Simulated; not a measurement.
# Electronic density of states of CaAl₂Ge₂

CaAl₂Ge₂ (space group P3̄m1, No. 164), with a = 4.176 Å and c = 7.177 Å. Calculated with the r²SCAN functional (a plane-wave cutoff of 500 eV and 12 × 12 × 6 k-points); the density of states was taken on 18 × 18 × 8 k-points. Zero is the Fermi level. Much of the empty weight without a curve is what the projection leaves unassigned; part of that should be Ca 3d, which it lacks.

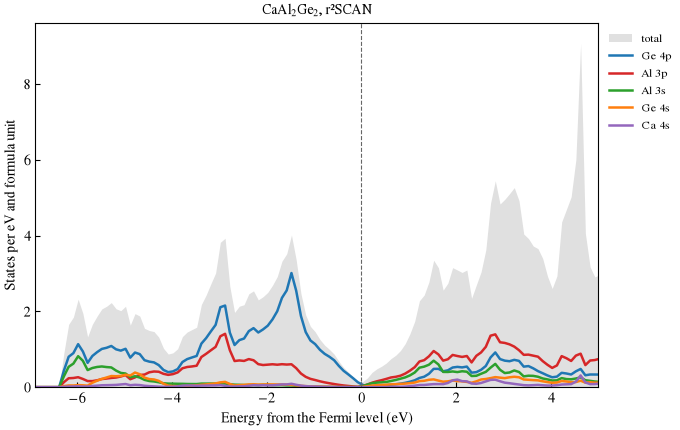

At the Fermi level lie 0.14 states per eV and formula unit, a mix of Ge 4p (40 %), Al 3p (20 %) and Al 3s (17 %). So few states mark a semimetal, or a semiconductor whose gap r²SCAN closes. The highest peak of filled states in the plot, at about −1.5 eV, is mainly Ge 4p (74 %) with Al 3p (16 %). From the Fermi level filled states run without a break down to −6.3 eV; the lowest 1 eV of this range is a mix of Ge 4p (49 %), Al 3s (31 %) and Al 3p (11 %).

Run time: 64 s on 2 threads of Arm Neoverse V1, shared host (SCF, bands and DOS, r2SCAN, CaAl2Ge2, 5 atoms, k-mesh 12×12×6, cutoff 500 eV, dense mesh 18×18×8).
